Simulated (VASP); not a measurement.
# ELF calculation, with input and output: Si

System: Si (P-1, 2 atoms in the cell).
Method: Kohn-Sham DFT of a periodic cell, PBE, VASP PAW PBE potentials, recommended, no spin polarisation (VASP 6.6.1).

The structure derives from a Materials Project entry. It belongs to a series of runs on one base structure; here: all atoms moved at random, sigma 0.4 A a component.

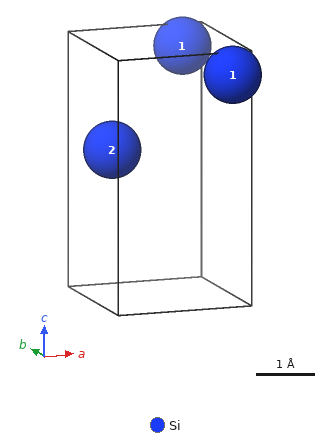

**Figure 1.** The input geometry (ball-and-stick view of the cell of the calculation, seen slightly off an axis; atoms are numbered from 1 in the order of the input).

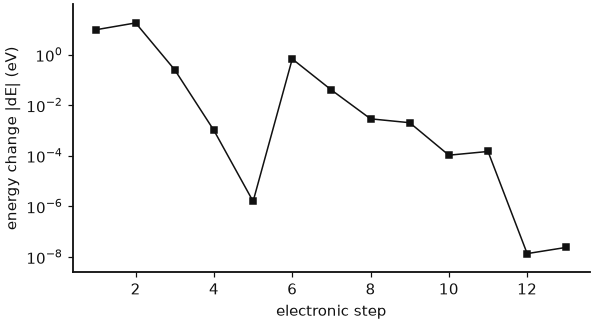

**Figure 2.** Convergence of the self-consistent field: energy change |dE| against the electronic step. It takes 13 electronic steps. The density is held fixed in the first few steps, and dE rises again when its update begins.

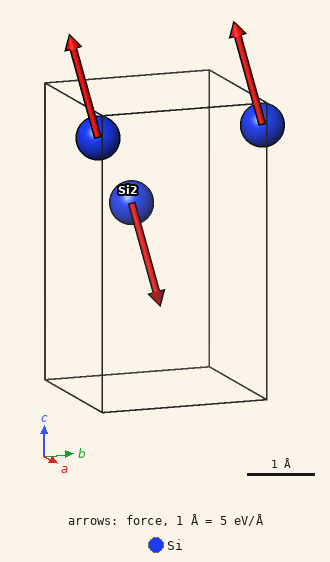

**Figure 3.** Forces on the atoms as red arrows (ball-and-stick view of the cell of the calculation, seen slightly off an axis; atoms are numbered from 1 in the order of the input). The largest act on Si1, Si2 (8.11 eV/Å). The geometry is not a stationary point of this energy.

The input and output of the run follow.

### INCAR
```
SYSTEM = Si
PREC     = Accurate       ! precision mode
ENCUT    = 520            ! plane-wave cutoff, eV
EDIFF    = 1E-7           ! SCF threshold, eV
ISMEAR   = 0              ! smearing method
SIGMA    = 0.02           ! smearing width, eV
LREAL    = .False.        ! projectors in reciprocal space
LASPH    = .True.         ! aspherical terms in the spheres
NELM     = 60             ! most SCF steps
ALGO     = Normal         ! electronic algorithm
ISIF     = 2              ! what is computed and relaxed
LWAVE    = .False.        ! write WAVECAR
LCHARG   = .True.         ! write CHGCAR
GGA      = PE             ! functional
LELF     = .True.         ! ELF
```

### KPOINTS
```
Automatic mesh
0
Gamma
  11 10 6
  0 0 0
```

### POSCAR
```
Si
1.0
    0.0000000000      0.0000000000      2.4663543900
    2.6205428100      0.0000000000      0.0000000000
    0.0000000000      4.5389133000      0.0000000000
Si
2
Direct
    0.8650043700      0.0204068500      0.9092805900
    0.1349956300      0.4795931500      0.5907194100
```

Run as:
```bash
cat potpaw_PBE.64/Si/POTCAR > POTCAR
mpirun -np 1 vasp_std > vasp.out
```

### OSZICAR
```
N       E                     dE             d eps       ncg     rms          rms(c)
DAV:   1     0.989163090024E+01    0.98916E+01   -0.34781E+03  5312   0.819E+02
DAV:   2    -0.833704037957E+01   -0.18229E+02   -0.17781E+02  7648   0.906E+01
DAV:   3    -0.858957079119E+01   -0.25253E+00   -0.25252E+00  7248   0.131E+01
DAV:   4    -0.859058646696E+01   -0.10157E-02   -0.10157E-02  8448   0.821E-01
DAV:   5    -0.859058805009E+01   -0.15831E-05   -0.15833E-05  7336   0.213E-02    0.724E+00
DAV:   6    -0.790486097379E+01    0.68573E+00   -0.21783E+00  6208   0.658E+00    0.381E+00
DAV:   7    -0.786438701578E+01    0.40474E-01   -0.27725E-01  8016   0.290E+00    0.168E+00
DAV:   8    -0.786146127909E+01    0.29257E-02   -0.61607E-02  6208   0.135E+00    0.283E-01
DAV:   9    -0.785940822236E+01    0.20531E-02   -0.15051E-02  6136   0.633E-01    0.165E-01
DAV:  10    -0.785951464931E+01   -0.10643E-03   -0.20008E-03  6192   0.254E-01    0.109E-01
DAV:  11    -0.785936511852E+01    0.14953E-03   -0.65268E-04  6856   0.138E-01    0.146E-02
DAV:  12    -0.785936510493E+01    0.13587E-07   -0.22392E-05  7528   0.403E-02    0.209E-02
DAV:  13    -0.785936508098E+01    0.23949E-07   -0.28585E-07  7352   0.417E-03
   1 F= -.78593651E+01 E0= -.78592358E+01  d E =-.258570E-03
```

### Parts of OUTCAR
```
SYSTEM = Si
   PREC = Accurate
   ENCUT = 520
   EDIFF = 1E-7
   ISMEAR = 0
   LREAL = .False.
   LASPH = .True.
   NELM = 60
   ISIF = 2
   GGA = PE

 ion  position               nearest neighbor table
   1  0.865  0.020  0.909-   2 2.00   2 2.13   2 2.60   2 2.71
   2  0.135  0.480  0.591-   1 2.00   1 2.13   1 2.60   1 2.71

  LATTYP: Found a simple orthorhombic cell.
 ALAT       =     2.4663543900
 B/A-ratio  =     1.0625167335
 C/A-ratio  =     1.8403329702

  Lattice vectors:

 A1 = (   0.0000000000,   0.0000000000,   2.4663543900)
 A2 = (   2.6205428100,   0.0000000000,   0.0000000000)
 A3 = (   0.0000000000,   4.5389133000,   0.0000000000)

Analysis of symmetry for initial positions (statically):
=====================================================================
 Subroutine PRICEL returns:
 Original cell was already a primitive cell.

 Routine SETGRP: Setting up the symmetry group for a
 simple orthorhombic supercell.

 Subroutine GETGRP returns: Found  2 space group operations
 (whereof  1 operations were pure point group operations)
 out of a pool of  8 trial point group operations.

The static configuration has the point symmetry C_1 .
 The point group associated with its full space group is S_2 .

Analysis of symmetry for dynamics (positions and initial velocities):
=====================================================================
 Subroutine PRICEL returns:
 Original cell was already a primitive cell.

 Routine SETGRP: Setting up the symmetry group for a
 simple orthorhombic supercell.

 Subroutine GETGRP returns: Found  2 space group operations
 (whereof  1 operations were pure point group operations)
 out of a pool of  8 trial point group operations.

The dynamic configuration has the point symmetry C_1 .
 The point group associated with its full space group is S_2 .

 Subroutine INISYM returns: Found  2 space group operations
 (whereof  1 operations are pure point group operations),
 and found     1 'primitive' translations

----------------------------------------------------------------------------------------

                                     Primitive cell

  volume of cell :      29.3358

  direct lattice vectors                    reciprocal lattice vectors
     0.000000000  0.000000000  2.466354390     0.000000000  0.000000000  0.405456736
     2.620542810  0.000000000  0.000000000     0.381600330  0.000000000  0.000000000
     0.000000000  4.538913300  0.000000000     0.000000000  0.220317053  0.000000000

  length of vectors
     2.466354390  2.620542810  4.538913300     0.405456736  0.381600330  0.220317053

  position of ions in fractional coordinates (direct lattice)
     0.865004370  0.020406850  0.909280590
     0.134995630  0.479593150  0.590719410

  ion indices of the primitive-cell ions
   primitive index   ion index
                 1           1
                 2           2

----------------------------------------------------------------------------------------

 KPOINTS: Automatic mesh

Automatic generation of k-mesh.
 Grid dimensions read from file:
 generate k-points for:   11   10    6

 Generating k-lattice:

  Cartesian coordinates                     Fractional coordinates (reciprocal lattice)
     0.000000000  0.000000000  0.036859703     0.090909091  0.000000000  0.000000000
     0.038160033  0.000000000  0.000000000     0.000000000  0.100000000  0.000000000
     0.000000000  0.036719509  0.000000000     0.000000000  0.000000000  0.166666667

  Length of vectors
     0.036859703  0.038160033  0.036719509

  Shift w.r.t. Gamma in fractional coordinates (k-lattice)
     0.000000000  0.000000000  0.000000000

 Subroutine IBZKPT returns following result:
 ===========================================

 Found    332 irreducible k-points:

 Following reciprocal coordinates:
            Coordinates               Weight
  0.000000  0.000000  0.000000      1.000000
  0.090909  0.000000  0.000000      2.000000
  0.181818  0.000000  0.000000      2.000000
  0.272727  0.000000  0.000000      2.000000
  0.363636  0.000000  0.000000      2.000000
  0.454545  0.000000  0.000000      2.000000
  0.000000  0.100000  0.000000      2.000000
  0.090909  0.100000  0.000000      2.000000
  0.090909 -0.100000  0.000000      2.000000
  0.181818  0.100000  0.000000      2.000000
  0.181818 -0.100000  0.000000      2.000000
  0.272727  0.100000  0.000000      2.000000
  0.272727 -0.100000  0.000000      2.000000
  0.363636  0.100000  0.000000      2.000000
  0.363636 -0.100000  0.000000      2.000000
  0.454545  0.100000  0.000000      2.000000
  0.454545 -0.100000  0.000000      2.000000
  0.000000  0.200000  0.000000      2.000000
  0.090909  0.200000  0.000000      2.000000
  0.090909 -0.200000  0.000000      2.000000
  0.181818  0.200000  0.000000      2.000000
  0.181818 -0.200000  0.000000      2.000000
  0.272727  0.200000  0.000000      2.000000
  0.272727 -0.200000  0.000000      2.000000
 [... further k-points ...]
   k-points           NKPTS =    332   k-points in BZ     NKDIM =    332   number of bands    NBANDS=      8
   number of dos      NEDOS =    301   number of ions     NIONS =      2
   total plane-waves  NPLWV =  12960
   dimension x,y,z NGX =    18 NGY =   20 NGZ =   36
   dimension x,y,z NGXF=    36 NGYF=   40 NGZF=   72
   ions per type =               2
   NGX,Y,Z   is equivalent  to a cutoff of  12.13, 12.69, 13.19 a.u.
   NGXF,Y,Z  is equivalent  to a cutoff of  24.27, 25.38, 26.37 a.u.
 SYSTEM =  Si
   PREC   = accura    normal or accurate (medium, high low for compatibility)
   ISTART =      0    job   : 0-new  1-cont  2-samecut
   ICHARG =      2    charge: 1-file 2-atom 10-const
   ISPIN  =      1    spin polarized calculation?
   LNONCOLLINEAR =      F non collinear calculations
   LSORBIT =      F    spin-orbit coupling
   LASPH  =      T    aspherical Exc in radial PAW
   ENCUT  =  520.0 eV  38.22 Ry    6.18 a.u.   4.59  4.87  8.44*2*pi/ulx,y,z
   NELM   =     60;   NELMIN=  2; NELMDL= -5     # of ELM steps
   EDIFF  = 0.1E-06   stopping-criterion for ELM
   LREAL  =      F    real-space projection
   EDIFFG = 0.1E-05   stopping-criterion for IOM
   NSW    =      0    number of steps for IOM
   IBRION =     -1    ionic relax: 0-MD 1-quasi-New 2-CG
   NFREE  =      0    steps in history (QN), initial steepest desc. (CG)
   ISIF   =      2    stress and relaxation
   ISYM   =      2    0-nonsym 1-usesym 2-fastsym
   POTIM  = 0.5000    time-step for ionic-motion
   TEBEG  =    0.0;   TEEND  =   0.0 temperature during run
   PSTRESS=    0.0 pullay stress
   NELECT =       8.0000    total number of electrons
   NUPDOWN=      -1.0000    fix difference up-down
   EMIN   =  10.00;   EMAX   =-10.00  energy-range for DOS
   EFERMI =   0.00;   METHOD = LEGACY
   ISMEAR =     0;   SIGMA  =   0.02  broadening in eV -4-tet -1-fermi 0-gaus
   EFERMI_NEDOS =   21; number of points for ismear=-14 and -15
   IALGO  =     38    algorithm
   IMIX   =      4    mixing-type and parameters
     AMIX     =   0.40;   BMIX     =  1.00
     AMIX_MAG =   1.60;   BMIX_MAG =  1.00
  volume/ion in A,a.u.               =      14.67        98.98
  Fermi-wavevector in a.u.,A,eV,Ry     =   1.061627  2.006184 15.334472  1.127052
  Thomas-Fermi vector in A             =   2.197050
   LORBIT       =      0    0 simple, 1 ext, 2 COOP (PROOUT), +10 PAW based schemes
   GGA     = PE    functional components
   LHFCALC =     F    Hartree Fock is set to
   AEXX    =    0.0000 exact exchange contribution
   IVDW    =     0    specifies the selected vdW correction
   LEPSILON=     F    determine dielectric tensor
   LRPA    =     F    only Hartree local field effects (RPA)
 non-spin polarized calculation
 Gauss-broadening in eV      SIGMA  =   0.02
  energy-cutoff  :      520.00
  volume of cell :       29.34
 maximum number of plane-waves:       805
   NGX =  9   NGY =  9   NGZ = 17

 number of electron       7.9999999 magnetization

 Free energy of the ion-electron system (eV)
  ---------------------------------------------------
  ext. energy  EPLUGINS =         0.00000000
  ---------------------------------------------------
  free energy    TOTEN  =        -7.85936508 eV

  energy without entropy =       -7.85910651  energy(sigma->0) =       -7.85923580

 E-fermi :   9.5272     XC(G=0): -10.7976     alpha+bet :-16.3517

 val. band max:        9.5272127022   @ k =   0.1818  -0.2000   0.5000
 cond. band min:       9.5354084030   @ k =   0.0909  -0.1000   0.5000
 fundamental gap:      0.0081957008
 Fermi energy:         9.5272253969

 k-point     1 :       0.0000    0.0000    0.0000
  band No.  band energies     occupation
      1      -6.3262      2.00000
      2       2.0721      2.00000
      3       4.4048      2.00000
      4      12.1628      0.00000
      5      13.6889      0.00000
      6      15.3360      0.00000
      7      16.9366      0.00000
      8      20.4034      0.00000

 k-point     2 :       0.0909    0.0000    0.0000
  band No.  band energies     occupation
      1      -6.1340      2.00000
      2       2.2619      2.00000
      3       4.5859      2.00000
      4      11.8000      0.00000
      5      12.3224      0.00000
      6      14.8579      0.00000
      7      19.3679      0.00000
      8      19.7613      0.00000

 k-point     3 :       0.1818    0.0000    0.0000
  band No.  band energies     occupation
      1      -5.5602      2.00000
      2       2.8277      2.00000
      3       5.1203      2.00000
      4       8.7356      2.00000
      5      12.7898      0.00000
      6      14.7299      0.00000
      7      17.7528      0.00000
      8      19.8768      0.00000

 k-point     4 :       0.2727    0.0000    0.0000
  band No.  band energies     occupation
      1      -4.6134      2.00000
      2       3.7497      2.00000
      3       5.5675      2.00000
      4       6.2511      2.00000
      5      13.2458      0.00000
      6      13.6363      0.00000
      7      16.6482      0.00000
      8      17.5746      0.00000

 k-point     5 :       0.3636    0.0000    0.0000
  band No.  band energies     occupation
      1      -3.3178      2.00000
      2       3.0375      2.00000
      3       5.0903      2.00000
      4       7.2648      2.00000
      5      11.0889      0.00000
      6      14.0958      0.00000
      7      14.5881      0.00000
      8      18.2893      0.00000

 [... the levels of 18 k-points are left out ...]

 k-point    24 :       0.2727   -0.2000    0.0000
  band No.  band energies     occupation
      1      -3.7936      2.00000
      2       4.5399      2.00000
      3       6.0928      2.00000
      4       7.0095      2.00000
      5       8.2843      2.00000
      6      14.5400      0.00000
      7      17.2727      0.00000
      8      17.5142      0.00000

 [... further k-points ...]

------------------------ aborting loop because EDIFF is reached ----------------------------------------

  FORCE on cell =-STRESS in cart. coord.  units (eV):
  Direction    XX          YY          ZZ          XY          YZ          ZX
  --------------------------------------------------------------------------------------
  -------------------------------------------------------------------------------------
  Total        8.3698042      9.9410628      5.0758620     -2.2068869     -3.4036105      0.8140828
  in kB      457.1168745    542.9311693    277.2182173   -120.5291350   -185.8881973     44.4611351
  external PRESSURE =     425.7554204 kB  Pullay stress =       0.0000000 kB

 VOLUME and BASIS-vectors are now :
 -----------------------------------------------------------------------------
  energy-cutoff  :      520.00
  volume of cell :       29.34
      direct lattice vectors                 reciprocal lattice vectors
     0.000000000  0.000000000  2.466354390     0.000000000  0.000000000  0.405456736
     2.620542810  0.000000000  0.000000000     0.381600330  0.000000000  0.000000000
     0.000000000  4.538913300  0.000000000     0.000000000  0.220317053  0.000000000

 POSITION                                       TOTAL-FORCE (eV/Angst)
 -----------------------------------------------------------------------------------
      0.05348      4.12715      2.13341        -1.517375      7.674488     -2.138714
      1.25679      2.68122      0.33295         1.517375     -7.674488      2.138714
 -----------------------------------------------------------------------------------
    total drift:                               -0.000000      0.000000      0.000000

  FREE ENERGIE OF THE ION-ELECTRON SYSTEM (eV)
  ---------------------------------------------------
  free  energy   TOTEN  =        -7.8593650810 eV

  energy  without entropy=       -7.8591065106  energy(sigma->0) =       -7.85923580
```

### CONTCAR
```
Si
   1.00000000000000
     0.0000000000000000    0.0000000000000000    2.4663543899999998
     2.6205428099999999    0.0000000000000000    0.0000000000000000
     0.0000000000000000    4.5389132999999999    0.0000000000000000
  Si
     2
Direct
     0.8650043700000012    0.0204068500000005    0.9092805900000016
     0.1349956299999988    0.4795931499999995    0.5907194099999984

  0.00000000E+00  0.00000000E+00  0.00000000E+00
  0.00000000E+00  0.00000000E+00  0.00000000E+00
```

### Results in brief

```csv
quantity,value
outcome,converged
space group (tolerance 0.01 Å),P-1 (2)
electrons treated,8
free energy,−7.8594 eV
Fermi energy of the self-consistent step,9.527 eV
gap on the k-point mesh,none (metallic)
pressure,42.58 GPa
largest force (length of the vector),8.110 eV/Å
hardware,"1 thread of Intel Xeon @ 2.50GHz (Skylake/Cascade Lake), 128 GiB of memory available, shared host"
wall time,77 s
peak memory,0.17 GiB
```
